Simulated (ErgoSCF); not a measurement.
# CClF3 (SMILES FC(F)(F)Cl) at HF/def2-SVPD

What is the electronic atomisation energy of CClF3 at HF/def2-SVPD? 

The results are computed with ErgoSCF 3.8.

5 further runs of the same task are left out: 1 that didn't finish, 4 set aside as unsound or not needed.

**What was measured.**

NIST CCCBDB quotes, for the gas: dipole moment 0.5 D.

The results are compared with them further down.

### Step 1. The structure to begin with

CClF3: 5 atoms, total charge 0, spin state singlet. SMILES: `FC(F)(F)Cl`. Geometry: relaxed at PBE0-D4/def2-TZVP.

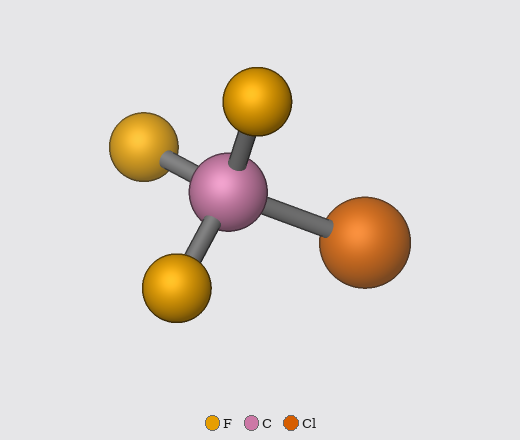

The structure, seen from a chosen angle (fluorine amber, carbon pink, chlorine orange).

### Step 2. The energy at HF/def2-SVPD

File run.inp:

```
set_nthreads("env")
molecule_inline
F      0.40383447     0.03609377     2.50596581
C     -0.00415740    -0.15590241     0.04932185
F     -2.36140177    -0.89686402    -0.31577324
F      1.53389070    -1.88783640    -0.88533669
Cl     0.52213133     2.76523624    -1.43241240
EOF
scf.max_number_of_iterations = 120
scf.output_mulliken_pop = 1
tmpdir = "."
basis = "def2-SVPD"
scf.use_diagonalization = 1
run "HF"
```

The basis set def2-SVPD is read from a file made from the Basis Set Exchange's data (not shown).

The run is started by

```console
$ ergo run.inp
```

The program printed:

```text
INMA ERGO version 3.8
INMA reading input from file run.inp
INMA F (charge=9.0) 0.403834 0.036094 2.505966
INMA C (charge=6.0) -0.004157 -0.155902 0.049322
INMA F (charge=9.0) -2.361402 -0.896864 -0.315773
INMA F (charge=9.0) 1.533891 -1.887836 -0.885337
INMA Cl (charge=17.0) 0.522131 2.765236 -1.432412
INMA  max_number_of_iterations := 120
INMA  output_mulliken_pop := 1
INMA  basis := def2-SVPD
INMA Basis really set to def2-SVPD
INMA  use_diagonalization := 1
INMA running HF
INMA Running HF
INSC SCF_general constructor, number of basis functions: 116
INSC Min internuclear distance:      2.49768 a.u.  =      1.32172 Angstrom
INSC Max internuclear distance:      4.79312 a.u.  =      2.53641 Angstrom
INSC Euclidean norm of overlap matrix =          8.06139294520  (acc 1.49e-08)
INSC Euclidean norm of invCholFactor after truncation =         46.04162046950
INSC Beginning of SCF cycle 1
INSC nuclearEnergy, energy_2el, energy = 251.228625, 364.103821, -322.908231
INSC Energy   1 =       -322.90823148980
INSC maxabs FDS-SDF is     14.9
INDE E_HOMO =         -2.74317805396
INDE E_LUMO =         -2.73227606442
INSC Beginning of SCF cycle 2
INSC nuclearEnergy, energy_2el, energy = 251.228625, 631.975732, -741.497277
INSC Energy   2 =       -741.49727735717
INSC maxabs FDS-SDF is     1.62
INSC using DIIS to get combined Fock matrix, number of iters used for DIIS:  2
INDE E_HOMO =         -1.11854955957
INDE E_LUMO =         -0.80712590810
INSC Beginning of SCF cycle 3
INSC nuclearEnergy, energy_2el, energy = 251.228625, 592.376939, -768.491457
INSC Energy   3 =       -768.49145689322  ( diff    -26.994179536048136 )
INSC maxabs FDS-SDF is     1.79
INSC using DIIS to get combined Fock matrix, number of iters used for DIIS:  3
INDE E_HOMO =          0.05954044500
INDE E_LUMO =          0.12950679719
INSC Beginning of SCF cycle 4
INSC nuclearEnergy, energy_2el, energy = 251.228625, 509.928501, -784.365478
INSC Energy   4 =       -784.36547758389  ( diff    -15.874020690670363 )
INSC maxabs FDS-SDF is    0.603
INSC using DIIS to get combined Fock matrix, number of iters used for DIIS:  4
INDE E_HOMO =         -0.67731010886
INDE E_LUMO =         -0.37399531893
INSC Beginning of SCF cycle 5
INSC nuclearEnergy, energy_2el, energy = 251.228625, 560.980077, -795.028254
INSC Energy   5 =       -795.02825386274  ( diff    -10.662776278844603 )
INSC maxabs FDS-SDF is    0.146
INSC using DIIS to get combined Fock matrix, number of iters used for DIIS:  5
INDE E_HOMO =         -0.61842486470
INDE E_LUMO =         -0.00468589043
INSC Beginning of SCF cycle 6
INSC nuclearEnergy, energy_2el, energy = 251.228625, 557.136704, -795.203691
INSC Energy   6 =       -795.20369135901  ( diff     -0.175437496277027 )
INSC maxabs FDS-SDF is    0.126
INSC using DIIS to get combined Fock matrix, number of iters used for DIIS:  6
INDE E_HOMO =         -0.54608227541
INDE E_LUMO =          0.06698346869
INSC Beginning of SCF cycle 7
INSC nuclearEnergy, energy_2el, energy = 251.228625, 555.989347, -795.271425
INSC Energy   7 =       -795.27142466146  ( diff     -0.067733302445049 )
INSC maxabs FDS-SDF is   0.0502
INSC using DIIS to get combined Fock matrix, number of iters used for DIIS:  7
INDE E_HOMO =         -0.53637288014
INDE E_LUMO =          0.07855472632
INSC Beginning of SCF cycle 8
INSC nuclearEnergy, energy_2el, energy = 251.228625, 555.842937, -795.286266
INSC Energy   8 =       -795.28626555871  ( diff     -0.014840897251361 )
INSC maxabs FDS-SDF is   0.0285
INSC using DIIS to get combined Fock matrix, number of iters used for DIIS:  8
INDE E_HOMO =         -0.52254141241
INDE E_LUMO =          0.08662377663
INSC Beginning of SCF cycle 9
INSC nuclearEnergy, energy_2el, energy = 251.228625, 555.573288, -795.288790
INSC Energy   9 =       -795.28878987527  ( diff     -0.002524316555537 )
INSC maxabs FDS-SDF is   0.0136
INSC using DIIS to get combined Fock matrix, number of iters used for DIIS:  9
INDE E_HOMO =         -0.51096552495
INDE E_LUMO =          0.09071090983
INSC Beginning of SCF cycle 10
INSC nuclearEnergy, energy_2el, energy = 251.228625, 555.542673, -795.289563
INSC Energy  10 =       -795.28956322979  ( diff     -0.000773354526700 )
INSC maxabs FDS-SDF is  0.00313
INSC using DIIS to get combined Fock matrix, number of iters used for DIIS: 10
INDE E_HOMO =         -0.50977018635
INDE E_LUMO =          0.09179121926
INSC Beginning of SCF cycle 11
INSC nuclearEnergy, energy_2el, energy = 251.228625, 555.493565, -795.289617
INSC Energy  11 =       -795.28961679974  ( diff     -0.000053569951888 )
INSC maxabs FDS-SDF is 0.000799
INSC using DIIS to get combined Fock matrix, number of iters used for DIIS: 10
INDE E_HOMO =         -0.50964627287
INDE E_LUMO =          0.09180875602
INSC Beginning of SCF cycle 12
INSC nuclearEnergy, energy_2el, energy = 251.228625, 555.486882, -795.289620
INSC Energy  12 =       -795.28962021841  ( diff     -0.000003418670758 )
INSC maxabs FDS-SDF is 0.000102
INSC using DIIS to get combined Fock matrix, number of iters used for DIIS: 10
INDE E_HOMO =         -0.50976666940
INDE E_LUMO =          0.09176032101
INSC Beginning of SCF cycle 13
INSC nuclearEnergy, energy_2el, energy = 251.228625, 555.486857, -795.289620
INSC Energy  13 =       -795.28962032065  ( diff     -0.000000102235845 )
INSC maxabs FDS-SDF is 1.97e-05
INSC using DIIS to get combined Fock matrix, number of iters used for DIIS: 10
INDE E_HOMO =         -0.50978312847
INDE E_LUMO =          0.09175660904
INSC Beginning of SCF cycle 14
INSC nuclearEnergy, energy_2el, energy = 251.228625, 555.487052, -795.289620
INSC Energy  14 =       -795.28962032534  ( diff     -0.000000004691856 )
INSC maxabs FDS-SDF is 2.87e-06
INSC using DIIS to get combined Fock matrix, number of iters used for DIIS: 10
INDE E_HOMO =         -0.50978216779
INDE E_LUMO =          0.09175594284
INSC Beginning of SCF cycle 15
INSC nuclearEnergy, energy_2el, energy = 251.228625, 555.487032, -795.289620
INSC Energy  15 =       -795.28962032545  ( diff     -0.000000000109821 )
INSC maxabs FDS-SDF is 1.98e-06
INSC using DIIS to get combined Fock matrix, number of iters used for DIIS: 10
INDE E_HOMO =         -0.50978255251
INDE E_LUMO =          0.09175591126
INSC Beginning of SCF cycle 16
INSC nuclearEnergy, energy_2el, energy = 251.228625, 555.487034, -795.289620
INSC Energy  16 =       -795.28962032546  ( diff     -0.000000000008640 )
INSC maxabs FDS-SDF is 4.88e-07
INSC using DIIS to get combined Fock matrix, number of iters used for DIIS: 10
INDE E_HOMO =         -0.50978275298
INDE E_LUMO =          0.09175590863
INSC Beginning of SCF cycle 17
INSC nuclearEnergy, energy_2el, energy = 251.228625, 555.487034, -795.289620
INSC Energy  17 =       -795.28962032546  ( diff      0.000000000000909 )
INSC maxabs FDS-SDF is 5.71e-08
RESC CONVERGED after  17 iterations.
RESC FINAL ENERGY:       -795.28962032546
TISC Main SCF loop took    179.99 usr cpu s       0.09 sys cpu s     180.09 wall s
INSC SCF: dipole_moment_x [atomic units] =       0.03369379
INSC SCF: dipole_moment_y [atomic units] =       0.18654699
INSC SCF: dipole_moment_z [atomic units] =      -0.09454784
INSC Sum of Mulliken charges (electrons):      50.0000000
INSC Mulliken charge of atom 0 =      -0.5403387
INSC Mulliken charge of atom 1 =       2.0588717
INSC Mulliken charge of atom 2 =      -0.5403796
INSC Mulliken charge of atom 3 =      -0.5403684
INSC Mulliken charge of atom 4 =      -0.4377850
INSC Sum of Mulliken atomic charges:       0.0000000
```

It took 3 min on 1 thread of Arm Neoverse N1, shared host; peak memory 0.26 GiB.

### Step 3. The C atom at the same level

File input.xyz:

```xyz
1

C      0.000000     0.000000     0.000000
```

File input.ego:

```
set_nthreads(1)
molecule "input.xyz"
scf.max_number_of_iterations = 120
tmpdir = "."
spin_polarization = 2
scf.output_mulliken_pop = 1
scf.use_diagonalization = 1
basis = "def2-SVPD"
run "HF"
```

The basis set def2-SVPD is read from a file made from the Basis Set Exchange's data (not shown).

Run the same way, it converges to -37.64626 Eh (log not shown).

### Step 4. The Cl atom at the same level

File job.ego:

```
set_nthreads(1)
molecule_inline
Cl 0.00000000 0.00000000 0.00000000
EOF
spin_polarization = 1
scf.use_diagonalization = 1
scf.output_mulliken_pop = 1
tmpdir = "."
charge = 0
scf.max_number_of_iterations = 120
basis = "def2-SVPD"
run "HF"
```

The basis set def2-SVPD is read from a file made from the Basis Set Exchange's data (not shown).

Run the same way, it converges to -459.32620 Eh (log not shown).

### Step 5. The F atom at the same level

File mol.xyz:

```xyz
1
F
F      0.000000     0.000000     0.000000
```

File run.inp:

```
# F, HF
set_nthreads(1)
basis = "def2-SVPD"
tmpdir = "."
spin_polarization = 1
scf.max_number_of_iterations = 120
charge = 0
scf.output_mulliken_pop = 1
scf.use_diagonalization = 1
molecule "mol.xyz"
run "HF"
```

The basis set def2-SVPD is read from a file made from the Basis Set Exchange's data (not shown).

Run the same way, it converges to -99.28960 Eh (log not shown).

### Step 6. Results

Level: HF/def2-SVPD.

```
                     quantity          value
       molecule: total energy  -795.28962 Eh
      molecule: dipole moment         0.54 D
         C atom: total energy   -37.64626 Eh
        C atom: dipole moment         0.00 D
                 C atom: ⟨S²⟩          2.010
        Cl atom: total energy  -459.32620 Eh
       Cl atom: dipole moment         0.00 D
                Cl atom: ⟨S²⟩          0.757
         F atom: total energy   -99.28960 Eh
        F atom: dipole moment         0.00 D
                 F atom: ⟨S²⟩          0.754
electronic atomisation energy      12.201 eV
```

In words: Taking the molecule apart into free atoms costs 12.20 eV (1177 kJ/mol), before zero-point energy and without spin-orbit coupling. Hartree–Fock lacks the correlation of the bonding pairs, which as a rule makes this value much too low; in minimal bases other errors can mask that. At HF/def2-SVPD: The measured dipole moment is 0.50 D (NIST CCCBDB); the computed value is 0.04 D (8 %) too high.
